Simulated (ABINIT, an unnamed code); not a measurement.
# A GW chain in ABINIT: AgBr (Bromargyrite), part 2 of 2

Aim: the G0W0 gap of AgBr (Bromargyrite) on PBE, step by step.

ABINIT 10.8.3; PBE and many-body steps on it, plane waves. Known limits of the many-body steps: not at the basis limit; d shell near the gap, gap tends to lie low; no spin-orbit coupling; coarse k mesh.

So far. Step 2 (Ground state): The gap is indirect, with the least direct gap 1.87 eV higher. Step 3 (Bands along the symmetry lines): The gap is 0.676 eV, as in the run before at this level.

### Step 4. Empty states on the mesh, 4×4×4 mesh, 114 bands

Level of this step: DFT, PBE, plane waves, norm-conserving pseudopotentials (ABINIT).

The sums over transitions need many empty states on a uniform mesh; this step solves for them.

File run.abi:

```
acell 3*1.0 Angstrom
rprim 
  0.000000000000 2.887250000000 2.887250000000
  2.887250000000 0.000000000000 2.887250000000
  2.887250000000 2.887250000000 0.000000000000
ntypat 2
znucl 47 35
natom 2
typat 1 2
xred 
  0.000000000000 0.000000000000 0.000000000000
  0.500000000000 0.500000000000 0.500000000000
pp_dirpath "pseudos"
pseudos "Ag.upf, Br.upf"
ecut 37
ngkpt 4 4 4
nshiftk 1
shiftk 0 0 0
kptopt 1
chksymbreak 0
irdden 1
istwfk *1
nband 114
prtvol 0
optdriver 6
gwr_task "HDIAGO"
paral_kgb 0
occopt 1
indata_prefix "in"
outdata_prefix "out"
tmpdata_prefix "tmp"
```

Launch:

```
$ OMP_NUM_THREADS=1 mpirun -n 4 abinit run.abi > log
```

Numbers of over 12 decimals in the logs are rounded to 6 here.

The log of the run:

```text
[banner, memory and clock lines left out]
.Version 10.8.3 of ABINIT. v10.8.2 released Aug 2026.

 Symmetries : space group Fm -3 m (#225); Bravais cF (face-center cubic)
[... echo of the input left out ...]
== DATASET  1 ==================================================================
-   mpi_nproc: 4, omp_nthreads: 1 (-1 if OMP is not activated)

--- !DatasetInfo
iteration_state: {dtset: 1, }
dimensions: {natom: 2, nkpt: 8, mband: 114, nsppol: 1, nspinor: 1, nspden: 1, mpw: 3512, }
cutoff_energies: {ecut:  37.0, pawecutdg:  -1.0, }
electrons: {nelect:   2.60000000E+01, charge:   0.00000000E+00, occopt:   1.00000000E+00, tsmear:   1.00000000E-02, }

.Using double precision arithmetic; gwpc =  8

- Reading GS density from: in_DEN

--- Pseudopotential description ------------------------------------------------
- Ag Generated using ONCVPSP code by D. R. Hamann
- 47.00000  19.00000  171031                  znucl, zion, pspdat
12 -101130 2 -1 1538                          pspcod,pspxc,lmax,lloc,mmax
     nproj     2     2     2
  pspatm : epsatm=   27.55768671
         --- l  ekb(1:nproj) -->
             0    9.557566   -0.414742
             1    3.443234   -0.133519
             2   -1.597169   -0.391124
 pspatm: atomic psp has been read  and splines computed

- Br Generated using ONCVPSP code by D. R. Hamann
- 35.00000   7.00000  171031                  znucl, zion, pspdat
12 -101130 2 -1 1098                          pspcod,pspxc,lmax,lloc,mmax
     nproj     2     2     2
  pspatm : epsatm=   11.64859065
         --- l  ekb(1:nproj) -->
             0    8.455549    0.878460
             1    5.292495    0.880691
             2    2.589748    0.385882
 pspatm: atomic psp has been read  and splines computed

   1.01936321E+03                                ecore*ucvol(ha*bohr**3)

 Total charge density [el/Bohr^3]
)     Maximum=    2.1427E+00  at reduced coord.    0.0667    0.9111    0.9778
)     Minimum=    2.0579E-03  at reduced coord.    0.5111    0.4889    0.4889
   Integrated=    2.6000E+01

 === KS gaps after direct diagonalization ===
 Indirect band gap semiconductor
 Fundamental gap:     0.676 (eV)
   VBM:     4.662 (eV) at k: [ 5.0000E-01,  0.0000E+00,  0.0000E+00]
   CBM:     5.338 (eV) at k: [ 0.0000E+00,  0.0000E+00,  0.0000E+00]
 Direct gap:         2.544 (eV) at k: [ 0.0000E+00,  0.0000E+00,  0.0000E+00]

== END DATASET(S) ==============================================================

 -outvars: echo values of variables after computation  --------
           etotal      0.0000000000E+00
            nband         114
             nkpt           8
          spgroup         225
 [... the other variables as echoed above ...]

 Calculation completed.
```

This step gave:

```yaml
gap: 0.6764 eV
k_of_the_valence_top: 0.5, 0, 0
k_of_the_conduction_bottom: 0, 0, 0
least_direct_gap: 2.544 eV
k_points_computed: 8
lowest_point_of_the_top_converged_band_above_the_valence_top: 80.8682 eV
```

On this mesh the gap is 0.676 eV.

### Step 5. Screening, 4×4×4 mesh, 106 bands, screening to 149.7 eV

The RPA dielectric matrix is built and inverted for each q.

This step: RPA screening on PBE, plane waves, norm-conserving pseudopotentials.

Changes to run.abi since step 4:

```diff
@@ -20,10 +20,11 @@
 chksymbreak 0
-irdden 1
 istwfk *1
-nband 114
-prtvol 0
-optdriver 6
-gwr_task "HDIAGO"
-paral_kgb 0
 occopt 1
+irdwfk 1
+optdriver 3
+nband 106
+ecuteps 5.5
+inclvkb 2
+awtr 1
+symchi 1
 indata_prefix "in"
```

The log of the run:

```text
.Version 10.8.3 of ABINIT. v10.8.2 released Aug 2026.

 Symmetries : space group Fm -3 m (#225); Bravais cF (face-center cubic)
[... echo of the input left out ...]
== DATASET  1 ==================================================================
-   mpi_nproc: 4, omp_nthreads: 1 (-1 if OMP is not activated)

--- !DatasetInfo
iteration_state: {dtset: 1, }
dimensions: {natom: 2, nkpt: 8, mband: 106, nsppol: 1, nspinor: 1, nspden: 1, mpw: 3512, }
cutoff_energies: {ecut:  37.0, pawecutdg:  -1.0, }
electrons: {nelect:   2.60000000E+01, charge:   0.00000000E+00, occopt:   1.00000000E+00, tsmear:   1.00000000E-02, }

 SCREENING: Calculation of the susceptibility and dielectric matrices

 Based on a program developped by R.W. Godby, V. Olevano, G. Onida, and L. Reining.
 Incorporated in ABINIT by V. Olevano, G.-M. Rignanese, and M. Torrent.
.Using double precision arithmetic ; gwpc =  8

[... cell and pseudopotentials left out ...]
--------------------------------------------------------------------------------

 ==== K-mesh for the wavefunctions ====
 Number of points in the irreducible wedge :     8
[... list of points left out ...]
 Together with 48 symmetry operations and time-reversal symmetry
 yields    64 points in the full Brillouin Zone.

 ==== Q-mesh for the screening function ====
 Number of points in the irreducible wedge :     8
[... list of points left out ...]
 Together with 48 symmetry operations and time-reversal symmetry
 yields    64 points in the full Brillouin Zone.

 setmesh: FFT mesh size selected  =    30x   30x   30
          total number of points  =        27000

 vcoul_init : cutoff-mode = AUXILIARY_FUNCTION
 q-points for optical limit:   1
     1)      0.000010    0.000020    0.000030

- screening: taking advantage of time-reversal symmetry
- Maximum band index for partially occupied states nbvw = 13
- Remaining bands to be divided among processors   nbcw = 93
- Number of bands treated by each node ~23

 Number of electrons calculated from density =   26.0000; Expected =   26.0000
 average of density, n =  0.080038
 r_s =    1.4395
 omega_plasma =   27.2899 [eV]

 calculating chi0 at frequencies [eV] :
  1    0.000000E+00    0.000000E+00
  2    0.000000E+00    2.728993E+01

--------------------------------------------------------------------------------
  q-point number  1        q = ( 0.000000, 0.000000, 0.000000) [r.l.u.]
--------------------------------------------------------------------------------
[... chi0 elements left out ...]
 For q-point:  0.000010 0.000020 0.000030
  dielectric constant =   6.7296
  dielectric constant without local fields =   7.2694

  Average fulfillment of the sum rule on Im[epsilon] for q-point    1 :     67.55  [%]
[... wings left out ...]
  q-point number  2        q = ( 0.250000, 0.000000, 0.000000) [r.l.u.]
--------------------------------------------------------------------------------
[... chi0 elements left out ...]
  Average fulfillment of the sum rule on Im[epsilon] for q-point    2 :     80.49  [%]

 [... 6 further q-points ...]
```

This step gave:

```
ε∞ with local fields, on this mesh, along the program's q direction : 6.730
the same without local fields                                       : 7.269
plasma frequency                                                    : 27.29 eV
plane waves in the screening matrix                                 : 181
```

Local fields lower ε∞ by 7 %. On a Γ-centred mesh this coarse the value itself is usually too large, while a short band sum pulls it down.

### Step 6. Self-energy, 4×4×4 mesh, 106 bands, screening to 149.7 eV

The self-energy is evaluated for the states that the input lists, and the levels follow from it, in one-shot runs by the linearised quasiparticle equation.

This step: G0W0 on PBE, plane waves, norm-conserving pseudopotentials.

Changes to run.abi since step 5:

```diff
@@ -23,8 +23,17 @@
 irdwfk 1
-optdriver 3
+optdriver 4
 nband 106
+gwcalctyp 0
+ecutsigx 37
+symsigma 1
+nkptgw 2
+kptgw 
+  0.5000000000 0.0000000000 0.0000000000
+  0.0000000000 0.0000000000 0.0000000000
+bdgw 
+  12 15
+  11 17
 ecuteps 5.5
-inclvkb 2
-awtr 1
-symchi 1
+irdscr 1
+ppmodel 1
 indata_prefix "in"
```

The log of the run:

```text
.Version 10.8.3 of ABINIT. v10.8.2 released Aug 2026.

 Symmetries : space group Fm -3 m (#225); Bravais cF (face-center cubic)
[... echo of the input left out ...]
== DATASET  1 ==================================================================
-   mpi_nproc: 4, omp_nthreads: 1 (-1 if OMP is not activated)

--- !DatasetInfo
iteration_state: {dtset: 1, }
dimensions: {natom: 2, nkpt: 8, mband: 106, nsppol: 1, nspinor: 1, nspden: 1, mpw: 3512, }
cutoff_energies: {ecut:  37.0, pawecutdg:  -1.0, }
electrons: {nelect:   2.60000000E+01, charge:   0.00000000E+00, occopt:   1.00000000E+00, tsmear:   1.00000000E-02, }

 SIGMA: Calculation of the GW corrections

 Based on a program developped by R.W. Godby, V. Olevano, G. Onida, and L. Reining.
 Incorporated in ABINIT by V. Olevano, G.-M. Rignanese, and M. Torrent.
.Using double precision arithmetic ; gwpc =  8

[... cell and pseudopotentials left out ...]
--------------------------------------------------------------------------------

 ==== K-mesh for the wavefunctions ====
 Number of points in the irreducible wedge :     8
[... list of points left out ...]
 Together with 48 symmetry operations and time-reversal symmetry
 yields    64 points in the full Brillouin Zone.

 ==== Q-mesh for screening function ====
 Number of points in the irreducible wedge :     8
[... list of points left out ...]
 Together with 48 symmetry operations and time-reversal symmetry
 yields    64 points in the full Brillouin Zone.

 vcoul_init : cutoff-mode = AUXILIARY_FUNCTION
 q-points for optical limit:   1
     1)      0.000010    0.000020    0.000030
 setmesh: FFT mesh size selected  =    45x   45x   45
          total number of points  =        91125

 Number of electrons calculated from density =   26.0000; Expected =   26.0000
 average of density, n =  0.080038
 r_s =    1.4395
 omega_plasma =   27.2899 [eV]

 === KS Band Gaps ===
  >>>> For spin  1
   Minimum direct gap =   2.5442 [eV], located at k-point      :   0.0000  0.0000  0.0000
   Fundamental gap    =   0.6764 [eV], Top of valence bands at :   0.5000  0.0000  0.0000
                                       Bottom of conduction at :   0.0000  0.0000  0.0000
 SIGMA fundamental parameters:
 PLASMON POLE MODEL  1
 number of plane-waves for SigmaX                 3479
 number of plane-waves for SigmaC and W            181
 number of plane-waves for wavefunctions          3479
 number of bands                                   106
 number of independent spin polarizations            1
 number of spinorial components                      1
 number of k-points in IBZ                           8
 number of q-points in IBZ                           8
 number of symmetry operations                      48
 number of k-points in BZ                           64
 number of q-points in BZ                           64
 number of frequencies for dSigma/dE                 9
 frequency step for dSigma/dE [eV]                0.25
 number of omega for Sigma on real axis              0
 max omega for Sigma on real axis  [eV]           0.00
 zcut for avoiding poles [eV]                     0.10

 EPSILON^-1 parameters (SCR file):
 dimension of the eps^-1 matrix on file            181
 dimension of the eps^-1 matrix used               181
 number of plane-waves for wavefunctions          3479
 number of bands                                   106
 number of q-points in IBZ                           8
 number of frequencies                               2
 number of real frequencies                          1
 number of imag frequencies                          1

 matrix elements of self-energy operator (all in [eV])

 Perturbative Calculation

--- !SelfEnergy_ee
iteration_state: {dtset: 1, }
kpoint     : [   0.500,    0.000,    0.000, ]
spin       : 1
KS_gap     :    3.789
QP_gap     :    4.536
Delta_QP_KS:    0.746
data: !SigmaeeData |
     Band     E0 <VxcDFT>   SigX SigC(E0)      Z dSigC/dE  Sig(E)    E-E0       E
       12   4.662 -19.756 -24.013   3.485   0.798  -0.254 -20.372  -0.616   4.046
       13   4.662 -19.756 -24.013   3.485   0.798  -0.254 -20.372  -0.616   4.046
       14   8.451  -8.729  -4.696  -3.876   0.832  -0.202  -8.599   0.130   8.582
       15  11.151 -13.263  -7.266  -4.968   0.799  -0.252 -12.441   0.822  11.973

--- !SelfEnergy_ee
iteration_state: {dtset: 1, }
kpoint     : [   0.000,    0.000,    0.000, ]
spin       : 1
KS_gap     :    2.544
QP_gap     :    3.659
Delta_QP_KS:    1.115
data: !SigmaeeData |
     Band     E0 <VxcDFT>   SigX SigC(E0)      Z dSigC/dE  Sig(E)    E-E0       E
       11   2.794 -13.189 -16.662   2.462   0.797  -0.254 -13.995  -0.806   1.988
       12   2.794 -13.189 -16.662   2.462   0.797  -0.254 -13.995  -0.806   1.988
       13   2.794 -13.189 -16.662   2.462   0.797  -0.254 -13.995  -0.806   1.988
       14   5.338 -10.519  -6.429  -3.715   0.826  -0.211 -10.210   0.309   5.648
       15  14.594 -11.297  -6.448  -4.277   0.819  -0.221 -10.828   0.469  15.063
       16  14.594 -11.297  -6.448  -4.277   0.819  -0.221 -10.828   0.469  15.063
       17  14.594 -11.297  -6.448  -4.277   0.819  -0.221 -10.828   0.469  15.063

== END DATASET(S) ==============================================================
================================================================================

 -outvars: echo values of variables after computation  --------
           etotal      0.0000000000E+00
            nband         106
             nkpt           8
          spgroup         225
 [... the other variables as echoed above ...]

 Calculation completed.
```

Numbers from this step:

- G0W0 gap on the points computed: 1.602 eV
- starting gap on the mesh: 0.6764 eV
- k of the valence top: 0.5, 0, 0
- k of the conduction bottom: 0, 0, 0
- Z at the valence top: 0.798
- Z at the conduction bottom: 0.826
- least direct G0W0 gap on the computed points: 3.660 eV

The gap on the mesh goes from 0.68 eV to 1.60 eV, a correction of +0.93 eV.

Limits: finite bands, cutoff and mesh; d shell near the gap, gap tends to lie low; no spin-orbit coupling; coarse k mesh. v1 is the top filled band, c1 the lowest empty one. Levels before and after the correction, in eV, zero at the valence-band top of each column:

|  | conduction bottom | valence top |
| --- | --- | --- |
| Kohn-Sham | 0.68 | 0.00 |
| G0W0 | 1.60 | 0.00 |

|  | level | energy (eV) |
| --- | --- | --- |
| Kohn-Sham | (0.5 0 0) v2-v1 | 0.000 |
| Kohn-Sham | (0.5 0 0) c1 | 3.789 |
| Kohn-Sham | (0.5 0 0) c2 | 6.489 |
| Kohn-Sham | Γ v3-v1 | -1.868 |
| Kohn-Sham | Γ c1 | 0.676 |
| Kohn-Sham | Γ c2-c4 | 9.932 |
| G0W0 | (0.5 0 0) v2-v1 | 0.000 |
| G0W0 | (0.5 0 0) c1 | 4.536 |
| G0W0 | (0.5 0 0) c2 | 7.927 |
| G0W0 | Γ v3-v1 | -2.058 |
| G0W0 | Γ c1 | 1.602 |
| G0W0 | Γ c2-c4 | 11.017 |

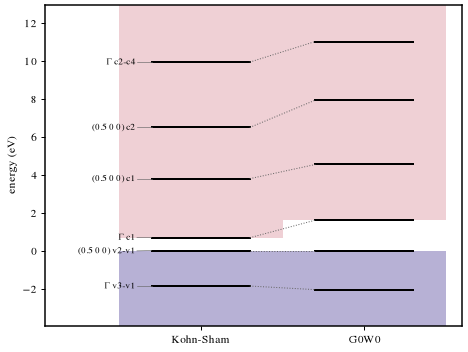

Levels before and after the correction. Shaded: valence and conduction bands.

### Step 8. Outcome

| Quantity | Value |
| --- | --- |
| PBE gap | 0.68 eV, indirect |
| G0W0 gap on the mesh | 1.60 eV |
| GW settings | 4×4×4 mesh, 106 bands, screening to 149.7 eV, Godby-Needs plasmon pole |
| known limits | not at the basis limit; d shell near the gap, gap tends to lie low; no spin-orbit coupling; coarse k mesh |

What this shows: G0W0 moves the gap on the mesh from 0.68 eV to 1.60 eV (+0.93 eV), with Z of 0.80 and 0.83 at the edges. Local fields lower the RPA ε∞ on this mesh from 7.27 to 6.73; a Γ-centred mesh this coarse tends to raise both, most where the direct gap is narrow, while a short band sum lowers them. Only 2 of the mesh's irreducible points were corrected, so a valley elsewhere could overtake. The dearest step here is «empty states on the mesh». Bands and cutoff are finite, so the gap is not at the basis limit. The miss can reach some tenths of an eV and take either sign; the mesh is an error of its own. In the G0W0 run levels were corrected at 2 k points alone, so a gap called «on the mesh» is the least over those, and an edge elsewhere would be missed. The 4×4×4 mesh is coarse for this cell, which bears on the long-range parts of exchange and screening. A d shell, filled or nearly so, lies near the gap. One-shot GW converges very slowly in bands there, not always from below, and on a semilocal start the gap tends to come out low; starts rich in exact exchange can overshoot instead. The many-body steps are scalar-relativistic: spin-orbit coupling is not in them.

[Paths, hosts, dates, memory and timing lines, banners, echoed tables and standing remarks are left out of the program output.]

[Logs are printed without paths, hosts, clocks, repeated set-up lines and the standing remarks that a program may print on its own settings, such as how far it seeks lower states.]

[Runs of the session that timed out or met a known fault of the program may be left out.]

[Hosts, paths, dates, database ids (printed as entryN), source tags and the programs' standing remarks are cut or masked in the printed files.]

[G0W0 gaps are taken among the corrected bands and points alone; a level outside them can change the order at an edge.]

[Where the unnamed code stands beside ABINIT at settings called matched, ABINIT's density can come from a denser mesh and the files from another edition; pairs whose starting gaps differed by over 0.03 eV were left out, so agreement reads better than it is.]
